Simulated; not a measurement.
# Charge state +1 of O_i (6-fold void) in Na2WO4 (Fd-3m), part 2 of 2

One charge state (+1) of a self-interstitial in Na2WO4 (Fd-3m), run in a cell of 56 host atoms with 1 O put in.

Plane-wave PAW DFT, PBEsol; relaxation and single points of a defect supercell at fixed charge in a uniform background.

So far: The structure; Relaxation, PBEsol.

### Step 2. Relaxation, PBEsol (continued)

Level of this step: plane-wave PAW DFT, PBEsol; relaxation of all atoms of a defect supercell at fixed charge in a uniform background.

The steps of the relaxation:

```csv
step,energy less that of the first step (eV),largest force component (eV/Å)
1,0.0000,4.5323
2,-2.0838,1.0855
3,-2.4034,0.5119
4,-2.5117,0.6933
5,-2.8416,1.2213
6,-3.1351,1.4850
7,-3.4918,0.9042
8,-3.6073,0.8912
9,-3.8215,1.3341
10,-4.1000,1.1520
11,-4.3304,1.2125
12,-4.5207,0.3411
13,-4.5356,0.2467
14,-4.5648,0.1297
15,-4.5700,0.0840
16,-4.5717,0.0500
17,-4.5728,0.1147
18,-4.5740,0.0811
19,-4.5744,0.0329
20,-4.5731,0.0823
21,-4.5746,0.0078
```

Relaxation step 20 was tried and not accepted.

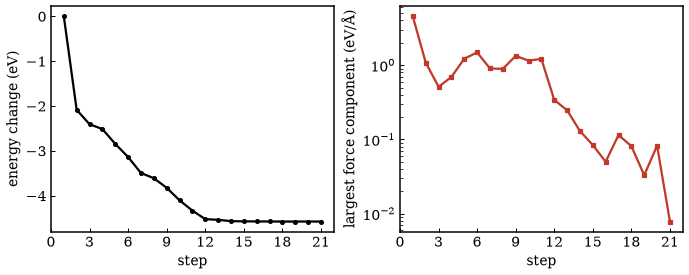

Energy and largest force along the relaxation.

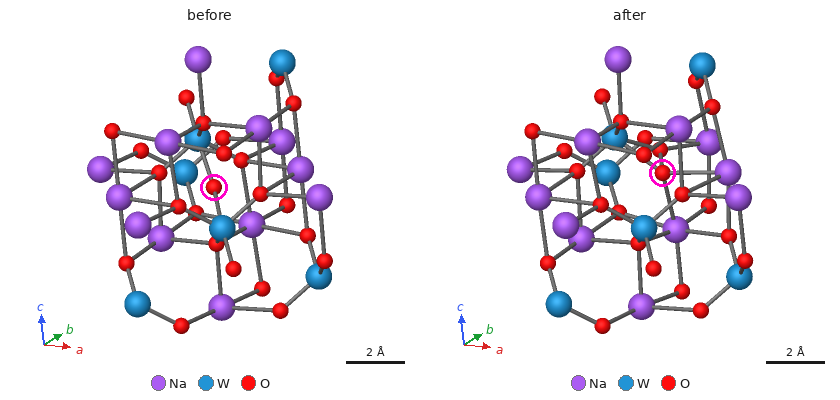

Before and after: the atoms that start within 5 Å of the centre. O57, which moves most, is ringed if it is among them.

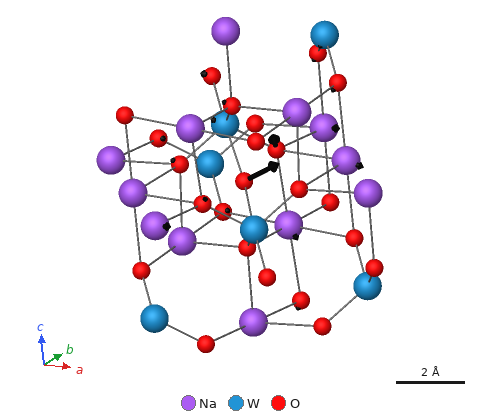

Displacements in the relaxation from the typed sites near the centre, scaled, the mean shift taken out; the longest in the cell stands for 1.40 Å.

The atoms that moved most (Å, from the sites as typed, ahead of the random displacement, the mean shift of all atoms taken out):

```csv
atom,dx,dy,dz,length
O57,0.270,1.371,0.093,1.401
O52,-0.404,0.483,0.183,0.656
Na4,0.085,0.258,-0.091,0.287
Na8,0.245,0.038,-0.084,0.261
O42,-0.093,-0.185,0.106,0.233
Na16,0.078,0.042,-0.199,0.218
W24,-0.089,-0.117,0.082,0.168
O53,-0.071,-0.088,0.091,0.145
```

The largest force component ends at 0.0078 eV/Å, within the tolerance of 0.02 eV/Å. The energy fell by 4.57 eV, counted from the randomly displaced start.

Neighbours of O57 at the end:

```csv
atom,distance (Å)
O52,1.387
W24,2.084
Na8,2.369
Na16,2.479
O39,2.561
O31,2.631
O47,2.866
O53,2.975
W19,3.021
```

Among the atoms that came to bonding distance: O52–O57 1.39 Å (from 1.99).

### Step 3. Levels and charges at this geometry

The relaxed structure is kept and the sampling changed to a 2×2×2 shifted mesh. This run also reports how far each state near the gap is spread, and the spin density at the nuclei.

The sampling is now a 2×2×2 shifted mesh.

The input, qp1_M1.point/input.yaml:

```yaml
crystal:
  checkpoint: "../qp1_M1.relax.run"
  host: checkpoint
total_charge: 1
basis:
  ecutwfc: 420
  xc_grid: 2
hamiltonian:
  xc: pbesol
kpoints:
  mp_grid: { grid: [2, 2, 2], shift: [0.5, 0.5, 0.5] }
magnetization:
  spin_polarized: true
  initial_magnetization: 1
  spin_locking: { lock_magnetization: hard }
scf:
  occupations: { method: fermi_dirac, width: 0.01 }
  max_iter: 100
output:
  forces: true
  eigenvalues: true
  charged_corrections:
    epsilon: 2.87
    static_epsilon: 6.09
    defect_position: [0.625, 0.398085, 0.351915]
  eigenstates: { localisation: true }
  populations: true
  efg: {}
checkpoint:
  read: "../qp1_M1.relax.run"
  write: "../qp1_M1.point.run"
  compress: false
  write_wavefunctions: false
  write_every: 100000
```

Run with:

```bash
$ dft run input.yaml --threads 4 --pin off --max-ram 7536MiB --backend cpu --events-out ev --progress --plain --runs-dir out
```

Numbers of over 12 decimals in the logs are rounded to 6 here.

Log:

```text
[...]
crystal.checkpoint: the structure is that of <dir>, a `relax` run, at its step 21: its result, under pbesol at a charge of 1 e; 57 atoms read, 0 with a starting moment; crystal.structure_sha256 for this input is
W: output.efg is read without spin–orbit coupling, which moves field gradients at and beside such atoms by some per cent and up to a factor of two; PAW files take it under magnetization.noncollinear and magnetization.spin_orbit
[...]
Crystal: 57 atoms, lattice volume = 755.835 Å³
Basis set: ecut = 420 eV, 14771 PW (Γ), exchange–correlation on 128×128×128 points (8 copies of the dense FFT grid, shifted against one another)
Bands: 284, of which v1, the nominal top of the filled ones, is band 227 counted from 1 (226 counted from 0)
Symmetry: 1 space group operations
[...]
k-points: 4 of 8 (time reversal used)
[...]
Stability of the state it starts from, as read at its close in the collinear treatment: not read negative (Ritz values of 1 − χ₀K, real part plus size of imaginary part, from 0.93 to 0.96, by its mixing steps under no symmetry); [...]
Starting moments: Σ|m| = 1 μB on 57 of 57 sites; this step starts from the density that it was given
[...]
iter 1 solved again at ethr=2.74e-7 eV; its pass at ethr=3.10e-3 eV (dr2=1.24e-3 eV) is discarded
[...]
SCF iter   8: F=-124215.411203 eV  HF=-124215.411203 eV  |F-HF|=6.08e-9  |Δ(HF+E_count)|=   5.92e-9  Δρ=7.72e-7 (↑6.56e-7 ↓7.72e-7)  dr2=1.24e-8  dr2_m=7.62e-10  M=1.000 μB ∫|m|=1.130 μB  ethr=1.63e-11  ⟨swp⟩=3.0  Hψ=4992  notcnv=0
SCF 1 converged in 8 iterations: F = -124215.411203 eV  dr2 = 1.24e-8
[...]
SCF converged after 8 iterations
[...]
Magnetization: 1.0000 μB (227.0000 up, 226.0000 down)
Absolute magnetization: 1.1317 μB (∫|ρ↑−ρ↓|, with the PAW one-centre terms)
[...]
Per-site moments (μB) at R_I (Å): [(3.684467433693317e-5, 0.961046), (6.122041356501645e-6, 0.973283), (0.000249837, 0.968824), [... 54 left out ...]
Free energy (F): -124215.411203 eV
[...]
Internal energy: -124215.411203 eV  (E = F + TS)
E sigma→0 (E₀):  -124215.411203 eV
Fermi energy:    4.807126 (↑ 6.610204, ↓ 4.804486) eV
[...]
--- Forces (eV/Å), atoms counted from 1 ---
  atom   1  Na     0.00063662     0.00189259     0.00006765
  atom   2  Na     0.00035614     0.00075784    -0.00144130
  [... 13 atoms left out ...]
  atom  16  Na    -0.00042972     0.00009534    -0.00034548
  [... 2 atoms left out ...]
  atom  19  W     -0.03062963    -0.00986338    -0.02902146
  [... 4 atoms left out ...]
  atom  24  W     -0.00068522     0.00853610     0.01005792
  [... 6 atoms left out ...]
  atom  31  O      0.01466119    -0.00488415     0.01641290
  [... 3 atoms left out ...]
  atom  35  O      0.00096834     0.00268604     0.00192050
  [... 3 atoms left out ...]
  atom  39  O      0.02063382     0.01675645     0.01860506
  [... 7 atoms left out ...]
  atom  47  O     -0.00144797    -0.00166576    -0.00431515
  [... 4 atoms left out ...]
  atom  52  O      0.02725730    -0.01490974     0.01207833
  atom  53  O     -0.00224574    -0.00248928    -0.00136427
  [... 3 atoms left out ...]
  atom  57  O     -0.02921367     0.01589445    -0.01578152
  max |Σ_I F_I| component: 1.79e-4 eV/Å
--- PAW observables at the nuclei: V_zz in 10²¹ V/m², potentials from the cell's mean, atoms counted from 1 ---
  [... 30 lines on atoms farther from the defect left out ...]
  atom  16  Na V_zz =    +0.958024   η = 0.6062   by run symmetry: allowed
            electrostatic potential = -979.887384 V   contact ρ = 5876.073756 e/Å³   contact ρ_s (e/Å³): all electrons -0.012093, valence -0.011770
  [... 4 lines on atoms farther from the defect left out ...]
  atom  19  W  V_zz =    -5.299876   η = 0.3215   by run symmetry: allowed
[...]
atom  24  W  V_zz =   -32.223175   η = 0.7317   by run symmetry: allowed
[...]
atom  31  O  V_zz =    -2.310468   η = 0.4208   by run symmetry: allowed
[...]
atom  35  O  V_zz =    +1.834071   η = 0.1241   by run symmetry: allowed
[...]
atom  39  O  V_zz =    +1.758847   η = 0.9052   by run symmetry: allowed
[...]
atom  47  O  V_zz =    -2.300195   η = 0.4441   by run symmetry: allowed
[...]
atom  52  O  V_zz =   +20.913955   η = 0.3194   by run symmetry: allowed
[...]
atom  53  O  V_zz =    +3.156735   η = 0.9002   by run symmetry: allowed
[...]
atom  57  O  V_zz =   +21.916014   η = 0.3931   by run symmetry: allowed
[...]
--- Charged-cell corrections in eV (Makov–Payne, q = +1.000 e, ε = 2.870 of the electrons, 6.090 with the ions) ---
[...]
E_corr1          = +0.781392  (monopole, q²α_M/2εL)
  F Makov-Payne    = n/a  (the rows are of the electrons' constant alone; dft place-levels tells what screens the charge)
[...]
--- Band table (eV; the first three rows and the last of 8) ---
[...]
[... further k-points left out ...]
--- Löwdin populations: 57 sites ---
  site symbol       q [e]    m [muB]
     0     Na      8.2602    -0.0001
     1     Na      8.2595    -0.0001
  [... 13 atoms left out ...]
    15     Na      8.2601    -0.0013
  [... 2 atoms left out ...]
    18      W     12.2516    -0.0144
  [... 4 atoms left out ...]
    23      W     12.2293    -0.0165
  [... 6 atoms left out ...]
    30      O      6.7024     0.0943
  [... 3 atoms left out ...]
    34      O      6.7271     0.0007
  [... 3 atoms left out ...]
    38      O      6.7040     0.0422
  [... 7 atoms left out ...]
    46      O      6.6489     0.0054
  [... 4 atoms left out ...]
    51      O      6.2175     0.3445
    52      O      6.6347    -0.0017
  [... 3 atoms left out ...]
    56      O      6.2344     0.3921
  spilling = 0.004513 (of n_electrons = 453.000000)
```

The job ended after 2.3 min (4 threads of Arm Neoverse V1, shared host; peak memory 4.3 GiB; 8.4 min of CPU time).

In the SCF lines HF is the Harris–Foulkes energy and dr2 the Hartree energy of the density residual, in eV; the loop may stop once dr2 is under the threshold and the program's other checks hold. Hψ counts applications of the Hamiltonian.

Under PBEsol at a 2×2×2 shifted mesh the largest force component on this structure is 0.03 eV/Å.

States next to the filling edge at the first k-point, on the run's own zero (eigenstates.tsv). The participation number counts the atoms that a state is spread over, of 57; bands count from 0.

```csv
spin,band,energy (eV),occupation,participation,largest share on,share
down,220,4.420,1.00,22.6,O41,0.07
down,221,4.439,1.00,19.9,O44,0.09
down,222,4.458,1.00,16.1,O37,0.13
down,223,4.498,1.00,16.2,O37,0.14
down,224,4.508,1.00,14.0,O37,0.17
down,225,4.517,1.00,14.8,O29,0.13
down,226,5.090,0.00,4.2,O57,0.35
down,227,8.739,0.00,3.2,W24,0.52
down,228,9.109,0.00,3.7,W24,0.48
down,229,9.645,0.00,6.7,W24,0.33
down,230,9.749,0.00,5.4,W19,0.39
up,221,4.418,1.00,23.2,O30,0.08
up,222,4.435,1.00,22.1,O37,0.09
up,223,4.462,1.00,16.4,O37,0.16
up,224,4.495,1.00,15.2,O37,0.17
up,225,4.506,1.00,16.7,O29,0.13
up,226,4.516,1.00,17.1,O29,0.12
up,227,8.696,0.00,3.2,W24,0.52
up,228,9.088,0.00,3.7,W24,0.49
up,229,9.568,0.00,7.4,W24,0.27
up,230,9.729,0.00,5.2,W19,0.40
up,231,9.771,0.00,5.8,W19,0.38
```

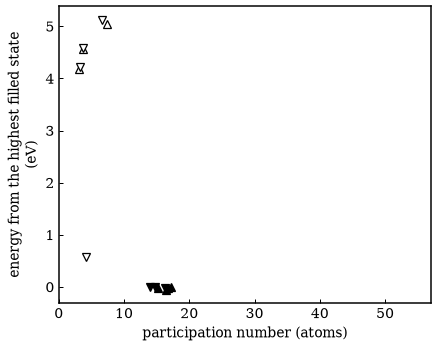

States next to the filling edge at the first k-point: energy against spread. Filled marks are occupied, open marks empty; triangles up and down are the spins.

Under PBEsol at the first k-point of a 2×2×2 shifted mesh, the highest filled state is spin down, spread over 15 of 57 atoms, and the lowest empty one, 0.57 eV above it, is spin down, spread over 4 of 57 atoms.

Löwdin populations of the atoms near the centre, and their excess over far atoms of the same element, which can also hold differences between inequivalent host sites (the log counts sites from 0):

```csv
atom,distance from the centre (Å),electrons,excess
O57,1.40,6.234,-0.495
O31,1.98,6.702,-0.027
W19,1.99,12.252,-0.005
W24,2.05,12.229,-0.027
O39,2.23,6.704,-0.026
O53,2.28,6.635,-0.095
O35,2.28,6.727,-0.003
O47,2.47,6.649,-0.081
```

The largest moments in the atoms' spheres: O57 0.26, O52 0.23, O31 0.08, O32 0.06, O39 0.03, O38 0.03 μB.

Contact couplings A = (2/3) μ0 ge μB gN μN ρs / (2S h), for each element's most abundant magnetic isotope:

```csv
atom,isotope,distance from the centre (Å),contact spin density (e/Å³),A (MHz)
W24,183W,2.05,-0.545,-15.2
O57,17O,1.40,0.151,-13.5
O52,17O,2.55,0.142,-12.8
W19,183W,1.99,-0.264,-7.4
O31,17O,1.98,0.0711,-6.4
O32,17O,4.88,0.0564,-5.1
W20,183W,4.88,-0.164,-4.6
W18,183W,4.70,-0.0835,-2.3
O39,17O,2.23,0.0253,-2.3
Na8,23Na,3.29,-0.0126,-2.2
```

### Step 4. What came out

```json
{"charge": "+1", "total moment": "1.00 μB, locked in the input", "energy gained in the first finished relaxation of this state as set up": "4.57 eV, from the start as set up", "largest displacement from the places given at the start": "1.40 Å", "neighbours of O57": "O 1.39, W 2.08, Na 2.37, Na 2.48, O 2.56, O 2.63 Å", "highest filled state at the first k-point": "spin down, spread over 15 of 57 atoms", "lowest empty state at the first k-point": "0.57 eV above it, spin down, spread over 4 of 57 atoms", "largest moment in an atom's sphere": "0.26 μB on O57", "largest contact hyperfine coupling": "-15.2 MHz (183W, W24)"}
```

In words: At charge +1 the cell relaxes by 4.57 eV from its start (a figure that depends in part on that start) in its first finished relaxation; after the last one (PBEsol) atoms stand up to 1.40 Å from the places given at the start; at the first k-point the highest filled state is spread over 15 of 57 atoms and the lowest empty one lies 0.57 eV above it. The energy fell by 4.575 eV from the randomly displaced start; against the sites as typed, O57 ends farthest off, by 1.40 Å, once the mean shift is taken out. O57 ends 1.40 Å from where it was put, so the defect's name tells the start alone. Keep in mind: PBEsol makes the gap too small and tends to spread out bound carriers; spin–orbit coupling, which can matter with heavy atoms, is left out.

[Logs are printed without paths, hosts, clocks, repeated set-up lines and the standing remarks that a program may print on its own settings, such as how far it seeks lower states.]

[Hosts, paths, dates, database ids (printed as entryN), source tags and the programs' standing remarks are cut or masked in the printed files.]

[A defect's name tells the site on which it was built; relaxed atoms can leave that site.]

[For some hosts the program warned that the k-mesh of the response run may be too coarse for force constants and the static dielectric constant; such warnings are not shown here.]
